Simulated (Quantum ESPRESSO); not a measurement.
# Bands of KF along high-symmetry lines

Carobbiite (KF), cubic, space group Fm3̄m (No. 225), a = 5.344 Å. The bands below were taken from a PBE calculation by Quantum ESPRESSO (a plane-wave cutoff of 980 eV). Dots are the computed points. Zero is the top of the valence band.

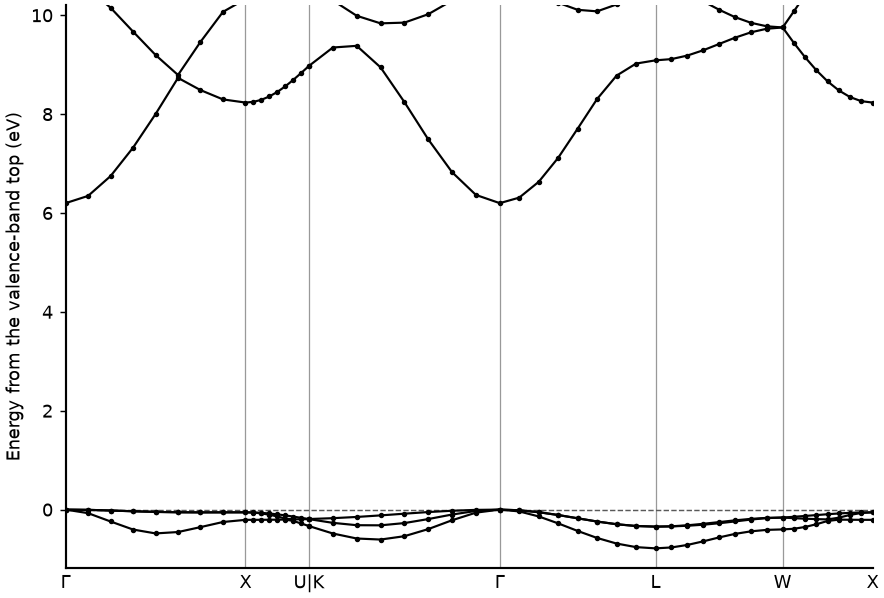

## Exercises

1. Where on the path is the highest filled state?
2. Where is the bottom of the conduction band?
3. Is the gap on this path direct, and how large is it?

## Answers

1. At Γ.
2. At Γ.
3. Direct, 6.20 eV.

PBE as a rule gives too small a gap, so the measured one is probably larger.

Measured cost of this study's runs, whether or not they are used above (Quantum ESPRESSO's pw.x, PBE, KF, 2 atoms, cutoff 72 Ry), all on 4 MPI ranks of Arm Neoverse V2, shared host:

| run | k-mesh | wall time |
| --- | --- | --- |
| SCF | 6×6×6 | 2.9 s |
| bands at fixed density | – | 3.1 s |

Each time is that of one step. Some steps read the files of earlier runs, which need not all be listed here.

[This study's Quantum ESPRESSO runs used version 7.5.]
